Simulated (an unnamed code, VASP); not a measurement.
# Cross-check of SiNi between VASP and the unnamed code

Wanted: the spread between two codes on one cell, functional and k mesh.

Calculated with the unnamed code; plane waves, with VASP 6.6.1 beside it; relaxation of cell and atoms at PBEsol.

## 1. The structure

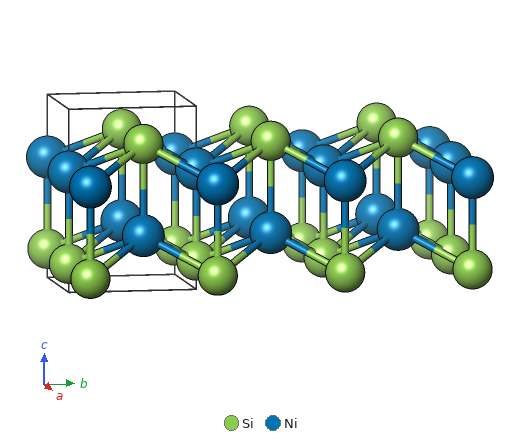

Start, viewed slightly off an axis; silicon green, nickel blue. 2×3×1 cells are drawn. Some periodic images of atoms are drawn too.

Coordinates:

```cif
data_structure
_symmetry_space_group_name_H-M 'Pmmn:1'
_symmetry_Int_Tables_number 59
_cell_length_a 2.9428
_cell_length_b 3.2803
_cell_length_c 4.6774
_cell_angle_alpha 90.000
_cell_angle_beta 90.000
_cell_angle_gamma 90.000
_cell_volume 45.15
loop_
_atom_site_label
_atom_site_type_symbol
_atom_site_symmetry_multiplicity
_atom_site_Wyckoff_symbol
_atom_site_fract_x
_atom_site_fract_y
_atom_site_fract_z
_atom_site_occupancy
Si1 Si 2 a 0.00000 0.00000 0.15686 1
Ni1 Ni 2 a 0.00000 0.00000 0.65750 1
```

## 2. The unnamed code: relaxation of cell and atoms, PBEsol

The unnamed code runs on its default PAW (the set named soft_2) files.

The relaxed volume is the usual yardstick between codes: its relative difference is about their pressure difference at one cell divided by the bulk modulus.

File input.yaml:

```yaml
crystal:
  lattice:
    - [2.94277066, 0.0, 0.0]
    - [0.0, 3.28032554, 0.0]
    - [0.0, 0.0, 4.67744676]
  atoms:
    - { symbol: Si, position: [0.0, 0.0, 0.15685684] }
    - { symbol: Si, position: [0.5, 0.5, 0.84314316] }
    - { symbol: Ni, position: [0.0, 0.0, 0.65750441] }
    - { symbol: Ni, position: [0.5, 0.5, 0.34249559] }
hamiltonian:
  xc: pbesol
  pseudopotentials: { kind: paw }
magnetization:
  spin_polarized: true
kpoints:
  mp_grid: { grid: [9, 8, 6] }
scf:
  occupations: { method: fermi_dirac, width: 0.05 }
relax:
  f_tol: 0.01
  max_steps: 60
  cell: { stress_tol: 0.05 }
output:
  forces: true
  stress: true
```

The run is started by

```bash
$ dft run input.yaml --threads 4 --pin off --max-ram 9216MiB --backend cpu --events-out ev --progress --plain --runs-dir out
```

Numbers of over 12 decimals in the logs are rounded to 6 here.

Log:

```text
band count auto-derived: 28 (N_el = 44.0; filled up to band 22; 27 by the electrons, moments and atoms)
Engine: dft, aarch64-unknown-linux-gnu
Pseudopotentials: kind: paw
Pseudopotential: Si, paw, valence charge 4, recommended cutoff 420 eV (normal), Si.paw
Pseudopotential: Ni, paw, valence charge 18, recommended cutoff 420 eV (normal), Ni.paw
Functional definition: PBEsol
  exchange = pbesol_x
  correlation = pbesol_c
Crystal: 4 atoms, lattice volume = 45.153 Å³
Basis set: ecut = 420 eV, 893 PW (Γ), exchange–correlation on 40×48×64 points (8 copies of the dense FFT grid, shifted against one another)
Bands: 28, of which v1, the nominal top of the filled ones, is band 22 counted from 1 (21 counted from 0)
Symmetry: 8 space group operations
Space group: Pmmn (ITA 59), of the structure as read, at distance tolerance 3.6e-5 Å
k-points: 100 of 432
Non-local potential: Si, projectors of the file, l = 0: 2, l = 1: 2, l = 2: 2
Non-local potential: Ni, projectors of the file, l = 0: 3, l = 1: 2, l = 2: 3, l = 3: 1
PAW form: soft (Blöchl's): semilocal exchange-correlation on the pseudo side does not see the compensation charge
PAW frozen core: Si, regenerated for the run's functional, and the local potential with it (the file was generated under x = pbe(κ = 0.804, μ = 0.219515), c = pbe(β = 0.066725))
PAW frozen core: Ni, regenerated for the run's functional, and the local potential with it (the file was generated under x = pbe(κ = 0.804, μ = 0.219515), c = pbe(β = 0.066725))
PAW one-centre angular grid: Si, 110 points (default); XC on 64 Gauss nodes
PAW one-centre angular grid: Ni, 590 points (default); XC on 64 Gauss nodes
Initial density: superposition of atomic densities (chi_scale 0.1, normalization cell, long waves kept (reshape's long-wave potential 0.00 eV rms))
Initial wavefunctions: pseudopotential atomic-orbital guess
Functional: x = pbesol(κ = 0.804, μ = 0.123457), c = pbesol(β = 0.046)
SCF iter   1: F=—  HF=-12855.752889 eV  |F-HF|=—  |Δ(HF+E_count)|=         —  Δρ=4.35e-2 (↑4.35e-2 ↓4.35e-2)  dr2=3.59e0  dr2_m=0.00e0  M=0.000 μB ∫|m|=0.000 μB  β_m=0.30  ethr=3.10e-3  ⟨swp⟩=5.2  Hψ=10911  notcnv=0  defer=1
preconditioner: auto → Kerker (q_TF=auto, 2.717 Å⁻¹)  [metal: Δε(μ)=0.029 eV  Ē_g=8.641 eV  σ=0.050 eV  W_gap=0.14  n_scr=16 (ndim 8)  ℏωp=29.2 eV  f_vac=0.000  D(μ)=0.91/eV (n_scr^D=2)]
spin=Collinear: Kerker preconditioning applied to the charge; magnetization (m = ρ↑ − ρ↓) channel mixes plain (no charge-response kernel on spin).
SCF iter   2: F=—  HF=-12853.599806 eV  |F-HF|=—  |Δ(HF+E_count)|=    2.15e0  Δρ=7.74e-2 (↑5.40e-2 ↓7.74e-2)  dr2=4.27e-1  dr2_m=1.69e0  M=2.009 μB ∫|m|=2.009 μB  ethr=3.10e-3  ⟨swp⟩=2.3  Hψ=4868  notcnv=0  defer=100
Mixer restart at iter 2: flushing history
SCF iter   3: F=—  HF=-12855.192749 eV  |F-HF|=—  |Δ(HF+E_count)|=         —  Δρ=5.72e-2 (↑5.72e-2 ↓4.78e-2)  dr2=5.86e-1  dr2_m=1.01e0  M=0.252 μB ∫|m|=0.316 μB  β_m=0.30  ethr=9.71e-4  ⟨swp⟩=3.5  Hψ=10598  notcnv=0  defer=159
SCF iter   4: F=—  HF=-12855.174471 eV  |F-HF|=—  |Δ(HF+E_count)|=   1.83e-2  Δρ=4.43e-2 (↑3.54e-2 ↓4.43e-2)  dr2=5.33e-1  dr2_m=5.79e-1  M=0.194 μB ∫|m|=0.255 μB  β_m=0.65  ethr=9.71e-4  ⟨swp⟩=2.6  Hψ=8518  notcnv=0  defer=216
SCF iter   5: F=—  HF=-12855.536410 eV  |F-HF|=—  |Δ(HF+E_count)|=   3.62e-1  Δρ=6.05e-2 (↑6.05e-2 ↓4.51e-2)  dr2=2.96e0  dr2_m=2.67e-2  M=0.043 μB ∫|m|=0.088 μB  β_m=0.38  ethr=9.71e-4  ⟨swp⟩=3.5  Hψ=11917  notcnv=0  defer=218  recentre
SCF iter   6: F=—  HF=-12855.128136 eV  |F-HF|=—  |Δ(HF+E_count)|=   4.08e-1  Δρ=1.17e-2 (↑1.17e-2 ↓5.41e-3)  dr2=3.00e-2  dr2_m=2.43e-2  M=0.037 μB ∫|m|=0.080 μB  β_m=0.73  ethr=9.71e-4  ⟨swp⟩=2.9  Hψ=12896  notcnv=0  defer=172
SCF iter   7: F=—  HF=-12855.123724 eV  |F-HF|=—  |Δ(HF+E_count)|=   4.41e-3  Δρ=3.22e-3 (↑3.22e-3 ↓2.47e-3)  dr2=9.57e-3  dr2_m=1.27e-4  M=0.000 μB ∫|m|=0.015 μB  β_m=0.87  ethr=6.81e-5  ⟨swp⟩=2.0  Hψ=9281  notcnv=0  defer=171
Mixer restart at iter 7: flushing history
SCF iter   8: F=—  HF=-12855.122613 eV  |F-HF|=—  |Δ(HF+E_count)|=         —  Δρ=1.65e-4 (↑1.65e-4 ↓1.65e-4)  dr2=2.28e-5  dr2_m=0.00e0  M=0.000 μB ∫|m|=0.000 μB  β_m=0.87  ethr=2.17e-5  ⟨swp⟩=4.5  Hψ=7167  notcnv=0  defer=84
SCF iter   9: F=—  HF=-12855.122677 eV  |F-HF|=—  |Δ(HF+E_count)|=   6.42e-5  Δρ=3.70e-4 (↑3.70e-4 ↓3.70e-4)  dr2=1.69e-4  dr2_m=0.00e0  M=0.000 μB ∫|m|=0.000 μB  β_m=0.87  ethr=5.18e-8  ⟨swp⟩=2.0  Hψ=5788  notcnv=0  defer=84
SCF iter  10: F=—  HF=-12855.122752 eV  |F-HF|=—  |Δ(HF+E_count)|=   7.50e-5  Δρ=7.55e-4 (↑7.55e-4 ↓7.55e-4)  dr2=6.35e-4  dr2_m=0.00e0  M=0.000 μB ∫|m|=0.000 μB  β_m=0.27  ethr=5.18e-8  ⟨swp⟩=2.9  Hψ=5504  notcnv=0  defer=84  recentre
SCF iter  11: F=—  HF=-12855.122660 eV  |F-HF|=—  |Δ(HF+E_count)|=   9.20e-5  Δρ=2.67e-5 (↑2.67e-5 ↓2.67e-5)  dr2=1.75e-6  dr2_m=0.00e0  M=0.000 μB ∫|m|=0.000 μB  β_m=0.66  ethr=5.18e-8  ⟨swp⟩=2.1  Hψ=4956  notcnv=0  defer=84
SCF iter  12: F=—  HF=-12855.122659 eV  |F-HF|=—  |Δ(HF+E_count)|=   1.01e-6  Δρ=6.72e-6 (↑6.72e-6 ↓6.72e-6)  dr2=1.39e-7  dr2_m=0.00e0  M=0.000 μB ∫|m|=0.000 μB  β_m=0.83  ethr=3.97e-9  ⟨swp⟩=2.1  Hψ=4016  notcnv=0  defer=84
[...]
Initial density: read from a saved state, or passed on in memory by an earlier SCF of this step, an earlier step, the calling program or the single point that the run made first
Stability of the state it starts from, as read at its close in the collinear treatment: not read negative (Ritz values of 1 − χ₀K, real part plus size of imaginary part, from 0.49 to 0.92, by its mixing steps under the symmetry group of the SCF that read it); nothing settles its magnetic order
iter 1 solved again at ethr=4.58e-7 eV; its pass at ethr=3.10e-3 eV (dr2=2.02e-4 eV) is discarded
SCF iter   1: F=—  HF=-12855.122662 eV  |F-HF|=—  |Δ(HF+E_count)|=         —  Δρ=2.92e-6 (↑2.92e-6 ↓2.92e-6)  dr2=2.86e-8  dr2_m=0.00e0  M=0.000 μB ∫|m|=0.000 μB  β_m=0.30  ethr=4.58e-7  ⟨swp⟩=2.9  Hψ=18282  notcnv=0
eigensolver tolerance schedule: the retry pair's looser diagonalisation over-reported the residual by 7035.34 of it (diagonalisation noise at an unbounded share of the residual, at the tolerance the schedule requests for it); recorded, not acted on — ethr = c·dr2/N_el stays at c = 1.0e-1
preconditioner: auto → Kerker (q_TF=auto, 2.717 Å⁻¹)  [metal: Δε(μ)=0.082 eV  Ē_g=8.230 eV  σ=0.050 eV  W_gap=0.38  n_scr=16 (ndim 8)  ℏωp=29.2 eV  f_vac=0.000  D(μ)=0.95/eV (n_scr^D=4)]
spin=Collinear: Kerker preconditioning applied to the charge; magnetization (m = ρ↑ − ρ↓) channel mixes plain (no charge-response kernel on spin).
SCF iter   2: F=—  HF=-12855.122659 eV  |F-HF|=—  |Δ(HF+E_count)|=   3.15e-6  Δρ=2.19e-6 (↑2.19e-6 ↓2.19e-6)  dr2=1.79e-8  dr2_m=0.00e0  M=0.000 μB ∫|m|=0.000 μB  β_m=0.65  ethr=6.51e-11  ⟨swp⟩=4.9  Hψ=9839  notcnv=0
SCF iter   3: F=-12855.122659 eV  HF=-12855.122659 eV  |F-HF|=1.76e-8  |Δ(HF+E_count)|=   1.53e-9  Δρ=3.60e-6 (↑3.60e-6 ↓3.60e-6)  dr2=1.68e-8  dr2_m=0.00e0  M=0.000 μB ∫|m|=0.000 μB  ethr=4.07e-11  ⟨swp⟩=2.0  Hψ=8222  notcnv=0
SCF 2 converged in 3 iterations: F = -12855.122659 eV  dr2 = 1.68e-8
relax step   1: F+E_penalty+E_count = -12855.12265886 eV  Δ(F+E_penalty+E_count) = +0.000e0 eV  max|allowed force component| = 9.217e-2 eV/Å  Δτ_max = 0.0000 Å  P = +0.178 GPa  Ω = 45.153 Å³  (3 SCF iters, dr2 threshold 1.00e-7 eV, accepted)
[...]
relax step   2: F+E_penalty+E_count = -12855.12336390 eV  Δ(F+E_penalty+E_count) = -7.050e-4 eV  max|allowed force component| = 4.948e-2 eV/Å  Δτ_max = 0.0026 Å  P = +0.047 GPa  Ω = 45.201 Å³  energy of the carried Pulay correction = -1.605e-5 eV  (5 SCF iters, dr2 threshold 4.00e-7 eV, accepted)
[...]
relax step   3: F+E_penalty+E_count = -12855.12383148 eV  Δ(F+E_penalty+E_count) = -4.676e-4 eV  max|allowed force component| = 1.056e-2 eV/Å  Δτ_max = 0.0027 Å  P = -0.036 GPa  Ω = 45.235 Å³  energy of the carried Pulay correction = -2.734e-5 eV  (5 SCF iters, dr2 threshold 4.00e-7 eV, accepted)
[...]
relax step   4: F+E_penalty+E_count = -12855.12384905 eV  Δ(F+E_penalty+E_count) = -1.758e-5 eV  max|allowed force component| = 2.346e-3 eV/Å  Δτ_max = 0.0008 Å  P = -0.011 GPa  Ω = 45.228 Å³  energy of the carried Pulay correction = -2.485e-5 eV  (6 SCF iters, dr2 threshold 1.30e-8 eV, accepted)
[...]
relax step   5: F+E_penalty+E_count = -12855.12386988 eV  Δ(F+E_penalty+E_count) = -2.083e-5 eV  max|allowed force component| = 2.315e-3 eV/Å  Δτ_max = 0.0000 Å  P = -0.011 GPa  Ω = 45.228 Å³  stress off target by 1.23e-2 GPa  SCF on the basis re-selected at this cell (its energy is not comparable with the rows above)  (6 SCF iters)
basis re-selected at this cell: Δ(F+E_penalty+E_count) = -2.083e-5 eV, ΔP = +0.001 GPa vs the last step (what re-selecting the basis moved, of the pressure what is left beyond the Pulay correction that the steps carried, after the strain that the cell walked since its last selection, with what the two solves' SCF thresholds leave and, on support functions, any second-order correction that the steps lacked; it is no m [...]
SCF converged after 6 iterations
Magnetization: 0.0000 μB (22.0000 up, 22.0000 down)
Absolute magnetization: 0.0000 μB (∫|ρ↑−ρ↓|)
Spin contamination: 0.0000 ħ² per cell (⟨S²⟩ above its minimum at these occupations)
Per-site moments (μB) at R_I (Å): [(0.0, 0.960137), (0.0, 0.960137), (0.0, 0.960137), (0.0, 0.960137)]
Free energy (F): -12855.123870 eV
Harris-Foulkes:  -12855.123870 eV  (|F-HF|=9.09e-12)
Internal energy: -12855.116183 eV  (E = F + TS)
E sigma→0 (E₀):  -12855.120027 eV
Entropy (-TS):   -0.007687 eV (-1.922 meV/atom)
Fermi energy:    16.207744 eV
--- Per-component energies (eV) ---
  E_band       = -593.732921
  E_kinetic    = 660.094941
  E_local      = -8870.444723  (includes V_loc(G=0)·N_el)
  E_nonlocal   = 1323.385011
  E_hartree    = 3834.743696
  E_xc         = -284.528602
  E_vxc        = -320.541744  (∫ρ·V_xc dr)
  E_paw        = -4189.519722  (= ΣΔE_a)
  E_vpaw       = -1055.715146  (= ΣTr[D̂ρ^β])
  E_aug_tail   = 0.001044  (compensation charges beyond the density's cutoff)
  E_ewald      = -5329.305526
  E_core_change = 0.457699  (= ΣΔE_core)
  E_smearing   = -0.007687  (= −TS)
  E_closure    = 0.000000  (closes the sum)
  Σ components = -12855.123870   (vs F -12855.123870, Δ=0.00e0)
--- Forces (eV/Å), atoms counted from 1 ---
  atom   1  Si     0.00000000     0.00000000    -0.00173399
  atom   2  Si    -0.00000000    -0.00000000     0.00173399
  atom   3  Ni     0.00000000    -0.00000000    -0.00231472
  atom   4  Ni    -0.00000000     0.00000000     0.00231472
  max |Σ_I F_I| component: 0.00e0 eV/Å
--- Stress (GPa, compression-positive) ---
       -0.010233       0.000000       0.000000
        0.000000      -0.009085       0.000000
        0.000000       0.000000      -0.012291
  P = ⅓ Tr σ = -0.0105 GPa (-0.105 kbar)
--- Relaxed structure (4 steps of the walk, 4 accepted, 1 SCFs on fresh bases) ---
  F+E_penalty+E_count = -12855.12386988 eV   max|allowed force component| = 2.315e-3 eV/Å   (the final SCF, on the basis selected at the relaxed cell)
  cell:  # Å, volume = 45.2275 Å³
    - [2.944542, 0.0, 0.0]
    - [0.0, 3.292099, 0.0]
    - [0.0, 0.0, 4.665651]
  atoms:
    - { symbol: Si, position: [0.0, 0.0, 0.157914] }
    - { symbol: Si, position: [0.500000, 0.5, 0.842086] }
    - { symbol: Ni, position: [0.0, 0.0, 0.656795] }
    - { symbol: Ni, position: [0.500000, 0.5, 0.343205] }
```

Run time: 11 s. Hardware: 4 threads of Arm Neoverse V1, shared host; peak memory 0.43 GiB.

[end of part 1 of 2]

[Lines on the potential files, build, host, timing and source positions are cut from VASP's logs without a mark.]

[Logs are printed without paths, hosts, clocks, repeated set-up lines and the standing remarks that a program may print on its own settings, such as how far it seeks lower states.]

[Hosts, paths, dates, database ids (printed as entryN), source tags and the programs' standing remarks are cut or masked in the printed files.]
